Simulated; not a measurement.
# Au_Mg (−1) in a 72-atom cell of MgF2 (P4_2/mnm), part 2 of 2

How does the lattice of MgF2 (P4_2/mnm) respond to Au_Mg at charge −1, and which states lie at the filling edge? The model is a cell of 72 host atoms with 1 Mg taken out and 1 Au put in.

Plane-wave PAW DFT, PBEsol; relaxation and single points of a defect supercell at fixed charge in a uniform background.

So far: The structure; Relaxing the atoms, PBEsol.

## (2) Relaxing the atoms, PBEsol (continued)

Level of this step: plane-wave PAW DFT, PBEsol; relaxation of all atoms of a defect supercell at fixed charge in a uniform background; PAW set soft_1.

The steps of the relaxation:

```
step  energy less that of the first step (eV)  largest force component (eV/Å)
   1                                   0.0000                          5.5253
   2                                  -4.6648                          2.4626
   3                                  -6.1771                          0.7351
   4                                  -6.4619                          0.2667
   5                                  -6.4948                          0.0963
   6                                  -6.4964                          0.0159
   7                                  -6.4964                          0.0160
```

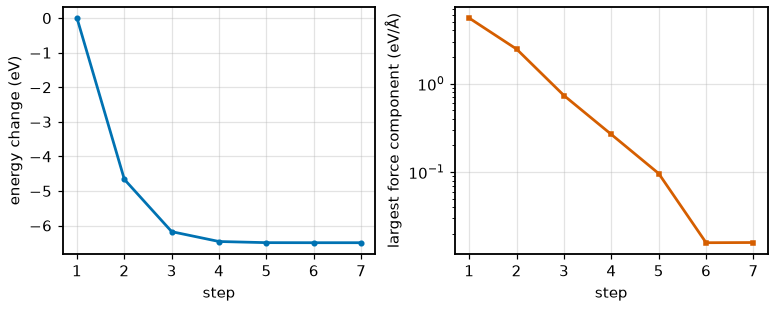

Energy and largest force along the relaxation.

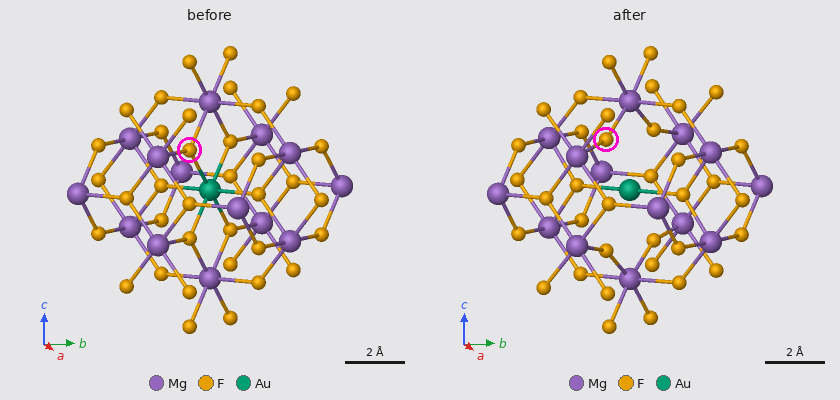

Before and after: the atoms that start within 5 Å of the centre. F54, which moves most, is ringed if it is among them.

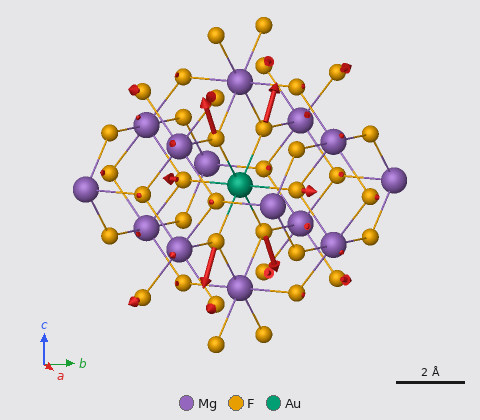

Displacements in the relaxation from the typed sites near the centre, exaggerated, the mean shift taken out; the longest in the cell stands for 0.45 Å.

The atoms that moved most (Å, from the sites as typed, ahead of the random displacement, the mean shift of all atoms taken out):

```
atom      dx      dy      dz  length
 F54   0.152  -0.152   0.398   0.452
 F48   0.153  -0.151  -0.398   0.452
 F28  -0.149   0.151  -0.390   0.444
 F34  -0.150   0.150   0.390   0.444
 F15  -0.130  -0.129   0.000   0.183
 F71   0.128   0.130   0.000   0.182
 F45   0.124  -0.089  -0.034   0.156
 F41   0.089  -0.124   0.034   0.156
```

The largest force component ends at 0.0160 eV/Å, within the tolerance of 0.02 eV/Å. The energy fell by 6.50 eV, counted from the randomly displaced start.

Neighbours of Au68 at the end:

```
atom  distance (Å)
 F15         2.174
 F71         2.174
 F54         2.440
 F48         2.440
 F34         2.446
 F28         2.446
Mg56         3.089
Mg62         3.089
```

## (3) Levels and charges at this geometry

Defect states can disperse in a cell of this size, so the energy is taken again at a 2×2×2 shifted mesh, on the relaxed structure. This run also reports how far each state near the gap is spread.

The sampling is now a 2×2×2 shifted mesh.

File qm1.point/input.yaml:

```yaml
crystal:
  checkpoint: "../qm1.relax.run"
  host: checkpoint
total_charge: -1
basis:
  ecutwfc: 420
  xc_grid: 2
hamiltonian:
  xc: pbesol
  pseudopotentials: { kind: paw, paw: { folder: soft_1 }, xc_functional: pbe }
kpoints:
  mp_grid: { grid: [2, 2, 2], shift: [0.5, 0.5, 0.5] }
scf:
  occupations: { method: fermi_dirac, width: 0.01 }
  max_iter: 60
output:
  forces: true
  eigenvalues: true
  charged_corrections:
    epsilon: [2.03, 2.03, 2.06]
    static_epsilon: [5.73, 5.73, 4.84]
    defect_position: [0.5, 0.5, 0.666667]
  eigenstates: { localisation: true }
  populations: true
  band_densities: [{ bands: [v1, v1] }, { bands: [c1, c1] }]
  write_density: true
  write_potential: true
  volumetric_format: npy
  elf: true
checkpoint:
  read: "../qm1.relax.run"
  write: "../qm1.point.run"
  compress: false
  write_wavefunctions: false
  write_every: 100000
```

On the command line:

```console
dft run input.yaml --threads 4 --pin off --max-ram 15073MiB --backend cpu --events-out ev --progress --plain --runs-dir out
```

Numbers of over 12 decimals in the logs are rounded to 6 here.

What it wrote:

```text
[...]
crystal.checkpoint: the structure is that of <dir>, a `relax` run, at its step 7: its result, under pbesol at a charge of -1 e; 72 atoms read, 0 with a starting moment; crystal.structure_sha256 for this input is
[...]
Crystal: 72 atoms, lattice volume = 791.292 Å³
Basis set: ecut = 420 eV, 15483 PW (Γ), exchange–correlation on 128×128×128 points (8 copies of the dense FFT grid, shifted against one another)
Bands: 365, of which v1, the nominal top of the filled ones, is band 293 counted from 1 (292 counted from 0)
Symmetry: 1 space group operations
[...]
k-points: 4 of 8 (time reversal used)
[...]
SCF iter   3: F=-95512.123813 eV  HF=-95512.123813 eV  |F-HF|=3.97e-8  |Δ(HF+E_count)|=   3.36e-7  Δρ=4.80e-6  dr2=8.16e-8  ethr=1.71e-11  ⟨swp⟩=12.5  Hψ=10396  notcnv=0
SCF 1 converged in 3 iterations: F = -95512.123813 eV  dr2 = 8.16e-8
[...]
SCF converged after 3 iterations
Free energy (F): -95512.123813 eV
[...]
Internal energy: -95512.123813 eV  (E = F + TS)
E sigma→0 (E₀):  -95512.123813 eV
Fermi energy:    7.706900 eV
[...]
--- Forces (eV/Å), atoms counted from 1 ---
  atom   1  Mg     0.00316248     0.00164036    -0.00027702
  atom   2  Mg    -0.00012793    -0.00049433     0.00241702
  [... 12 atoms left out ...]
  atom  15  F      0.00073391    -0.00005340    -0.00060808
  [... 12 atoms left out ...]
  atom  28  F     -0.00145030     0.00089156    -0.00194134
  [... 5 atoms left out ...]
  atom  34  F     -0.00011074     0.00061640     0.00400933
  [... 13 atoms left out ...]
  atom  48  F     -0.00003349    -0.00068937    -0.00116376
  [... 2 atoms left out ...]
  atom  51  F      0.00275932    -0.00202218    -0.00061975
  [... 2 atoms left out ...]
  atom  54  F      0.00113673    -0.00035986     0.00163488
  [... 1 atom left out ...]
  atom  56  Mg     0.00078589     0.00037015    -0.01496091
  [... 5 atoms left out ...]
  atom  62  Mg     0.00147840    -0.00133755     0.01573515
  [... 5 atoms left out ...]
  atom  68  Au    -0.00213481     0.00175961    -0.00198613
  [... 2 atoms left out ...]
  atom  71  F      0.00003907    -0.00065142    -0.00072859
  [... 1 atom left out ...]
  max |Σ_I F_I| component: 6.83e-6 eV/Å
[...]
F Makov-Payne    = n/a  (the rows are of the electrons' constant alone; dft place-levels tells what screens the charge)
[...]
--- Band table (eV) ---
[...]
[... further k-points left out ...]
--- Löwdin populations: 72 sites ---
  site symbol       q [e]
     0     Mg      8.3465
     1     Mg      8.3460
  [... 12 atoms left out ...]
    14      F      7.7138
  [... 12 atoms left out ...]
    27      F      7.7645
  [... 5 atoms left out ...]
    33      F      7.7645
  [... 13 atoms left out ...]
    47      F      7.7639
  [... 2 atoms left out ...]
    50      F      7.7767
  [... 2 atoms left out ...]
    53      F      7.7639
  [... 1 atom left out ...]
    55     Mg      8.3476
  [... 5 atoms left out ...]
    61     Mg      8.3476
  [... 5 atoms left out ...]
    67     Au     18.3865
  [... 2 atoms left out ...]
    70      F      7.7138
  [... 1 atom left out ...]
  spilling = 0.004272 (of n_electrons = 586.000000)
--- Band densities, each state counted as filled ---
  window                                       electrons  max residual (eV)  cut levels
  bands: [v1, v1]                               2.000000             2.3e-9           0
  bands: [c1, c1]                               2.000000             2.3e-4           0
```

It took 85 s on 4 threads of Arm Neoverse V1, shared host; peak memory 5 GiB.

In the SCF lines HF is the Harris–Foulkes energy and dr2 the Hartree energy of the density residual, in eV; the loop may stop once dr2 is under the threshold and the program's other checks hold. Hψ counts applications of the Hamiltonian.

Under PBEsol at a 2×2×2 shifted mesh the largest force component on this structure is 0.02 eV/Å.

States next to the filling edge at the first k-point, on the run's own zero (eigenstates.tsv). The participation number counts the atoms that a state is spread over, of 72; bands count from 0.

```
spin  band  energy (eV)  occupation  participation  largest share on  share
both   287        2.588        2.00           12.8               F28   0.14
both   288        5.011        2.00            1.3              Au68   0.89
both   289        5.058        2.00            1.4              Au68   0.84
both   290        5.161        2.00            1.4              Au68   0.84
both   291        6.083        2.00            1.7              Au68   0.76
both   292        6.481        2.00            1.9              Au68   0.71
both   293        8.937        0.00            6.5              Au68   0.35
both   294       10.302        0.00           58.3              Au68   0.06
both   295       11.129        0.00           52.8               F53   0.04
both   296       11.248        0.00           58.4                F3   0.03
both   297       11.694        0.00           45.9               F11   0.05
```

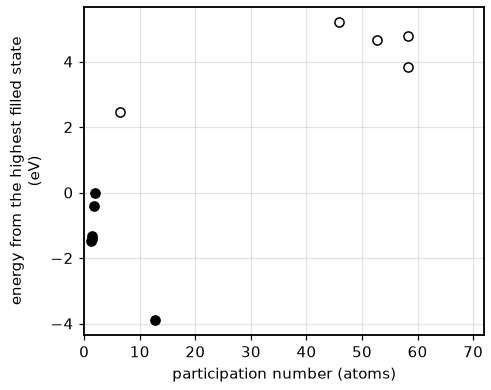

States next to the filling edge at the first k-point: energy against spread. Filled marks are occupied, open marks empty.

Under PBEsol at the first k-point of a 2×2×2 shifted mesh, the highest filled state is spread over 2 of 72 atoms, and the lowest empty one, 2.46 eV above it, is spread over 7 of 72 atoms.

Valence electrons by atom (Löwdin), nearest atoms first, with the excess over far atoms of the same element, which can also hold differences between inequivalent host sites (the log counts sites from 0):

```
atom  distance from the centre (Å)  electrons  excess
Au68                          0.01     18.386       -
 F71                          2.17      7.714  -0.064
 F15                          2.18      7.714  -0.064
 F28                          2.44      7.765  -0.014
 F34                          2.44      7.764  -0.014
 F48                          2.45      7.764  -0.014
 F54                          2.45      7.764  -0.014
Mg62                          3.09      8.348   0.001
```

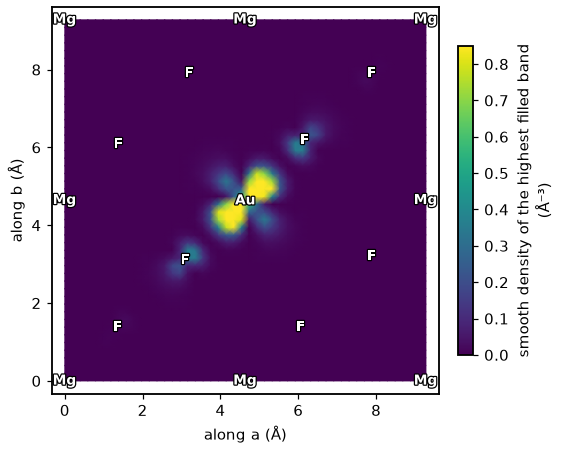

Smooth density of the highest filled band in the ab plane at fractional z = 0.667, through the centre, with atoms of Mg and F and Au within 0.45 Å of it.

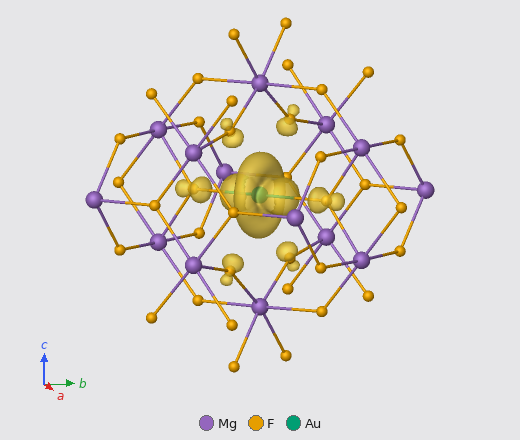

Surface of smooth density of the highest filled band = 0.1 Å⁻³, which holds about 70 % of the integral of its size. Atoms within 5.5 Å of the centre are drawn.

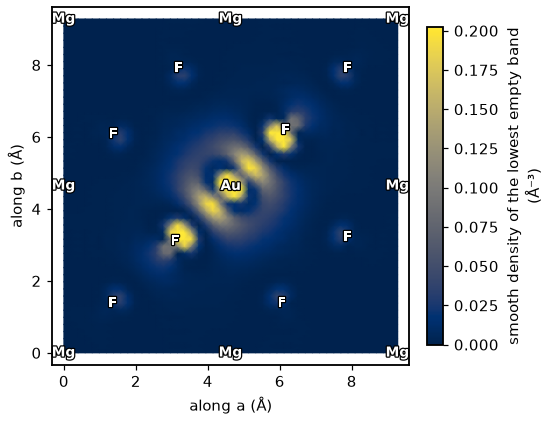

Smooth density of the lowest empty band in the ab plane at fractional z = 0.667, through the centre, with atoms of Mg and F and Au within 0.45 Å of it.

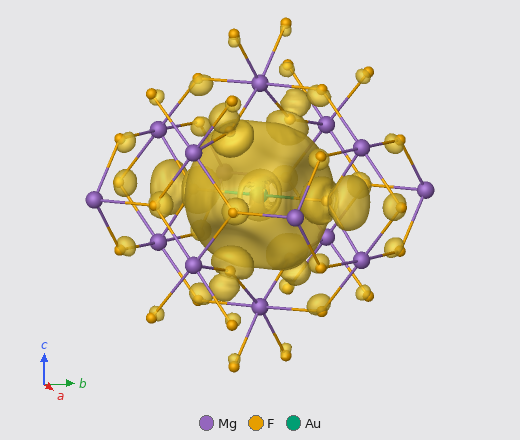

Surface of smooth density of the lowest empty band = 0.0086 Å⁻³, which holds about 70 % of the integral of its size. Atoms within 5.5 Å of the centre are drawn.

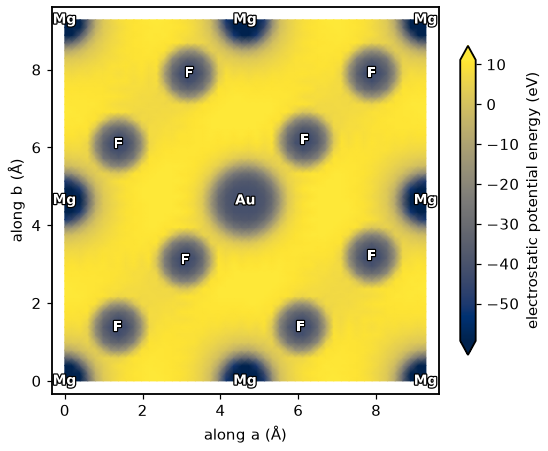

Electrostatic potential energy in the ab plane at fractional z = 0.667, through the centre, with atoms of Mg and F and Au within 0.45 Å of it. With pseudopotentials it is smooth inside the atoms' cores, unlike the true potential.

From the caveats of place-levels on the PBEsol run of this state at a 2×2×2 shifted mesh, each cut to its opening words:

- charge −1: its alignment with the host at atomic sites is doubtful: the mean over the far sites moves by +0.1006 eV from their farther parts to their nearer, more than [...]
- charge −1: the far atoms show a dipole or second moment of the defect's charge, for which the correction takes or leaves out 0.059 eV: further moments aren't read, and [...]

## (4) Outcome

```
charge                                                                 : −1
total moment                                                           : none, the run has no spin polarisation
energy gained in the first finished relaxation of this state as set up : 6.50 eV, from the randomly displaced start
largest displacement from the ideal sites                              : 0.45 Å
neighbours of Au68                                                     : F 2.17, F 2.17, F 2.44, F 2.44, F 2.45, F 2.45 Å
correction by place-levels, image charge and alignment (PBEsol)        : 0.13 eV
move of Au68 off its site                                              : 0.01 Å
highest filled state at the first k-point                              : spread over 2 of 72 atoms
lowest empty state at the first k-point                                : 2.46 eV above it, spread over 7 of 72 atoms
```

In words: At charge −1 the cell relaxes by 6.50 eV from its start (a figure that depends in part on that start) in its first finished relaxation; after the last one (PBEsol) atoms stand up to 0.45 Å from the ideal sites; at the first k-point the highest filled state is spread over 2 of 72 atoms and the lowest empty one lies 2.46 eV above it. place-levels (PBEsol) holds charge −1 at 0 μB, and puts (0/−1) at 3.86 eV above the valence top, with a gap of 6.89 eV. The energy fell by 6.496 eV from the randomly displaced start; against the sites as typed, F54 ends farthest off, by 0.45 Å, once the mean shift is taken out. Against a neutral run at the same places, place-levels reads the difference in charge as narrow (1.15 Å where it is widest against the cell, wide from 1.59 Å); the carrier so read can be that of either run. Limits: PBEsol makes the gap too small and tends to spread out bound carriers; spin–orbit coupling, which can matter with heavy atoms, is left out.

[Logs are printed without paths, hosts, clocks, repeated set-up lines and the standing remarks that a program may print on its own settings, such as how far it seeks lower states.]

[Hosts, paths, dates, database ids (printed as entryN), source tags and the programs' standing remarks are cut or masked in the printed files.]

[A defect's name tells the site on which it was built; relaxed atoms can leave that site.]

[For some hosts the program warned that the k-mesh of the response run may be too coarse for force constants and the static dielectric constant; such warnings are not shown here.]
